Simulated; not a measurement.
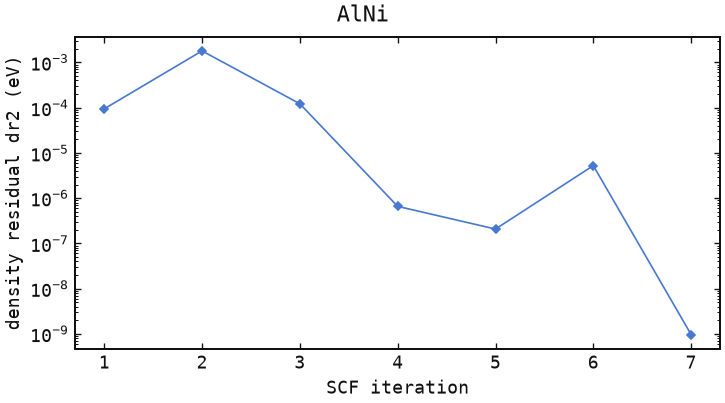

The plot shows the SCF iterations of a calculation: density residual dr2. The starting density is a sum of atomic densities corrected by a trained network, so the first residual is already small.

AlNi (2 atoms in the cell), run with an electronic-structure code.

```
crystal:
  lattice:
    - [2.0828750729, -2.0828750729, 0.0]
    - [2.0828750729, 2.0828750729, 0.0]
    - [0.0, 0.0, 2.9580412257]
  atoms:
    - { symbol: Al, position: [0.0, 0.0, 0.0] }
    - { symbol: Ni, position: [0.5, 0.5, 0.5] }
basis:
  ecutwfc: 420
kpoints:
  mp_grid: { grid: [16, 16, 14] }
hamiltonian:
  xc: pbe
scf:
  occupations: { method: gaussian, width: 0.1 }
  mixing: { algorithm: broyden, beta: 0.95, ndim: 1, preconditioner: none }
  max_iter: 75
output:
  forces: true
  eigenvalues: true
  stress: true
```

Command:
```bash
dft run input.yaml --threads 1 --pin off --max-ram 2560MiB --backend cpu --events-out ev --progress --plain --runs-dir out
```

### How did this run end?

The run converged; it took 7 iterations. The residual falls unevenly and jumps up by a factor of two or more twice on the way down, most sharply at step 6 (by a factor of about 25).

### What is the residual at the start and at the end?

It starts near 9 × 10⁻⁵ and ends near 10⁻⁹ eV.

### Is anything amiss with this input?

The input holds an odd setting (mixing far too strong). The SCF closed; whether the result suffers can't be told from this run alone.

Timing: the run behind this (2 atoms in its input) took 7 s (wall time) on one thread (processor not recorded). The program was a development build.
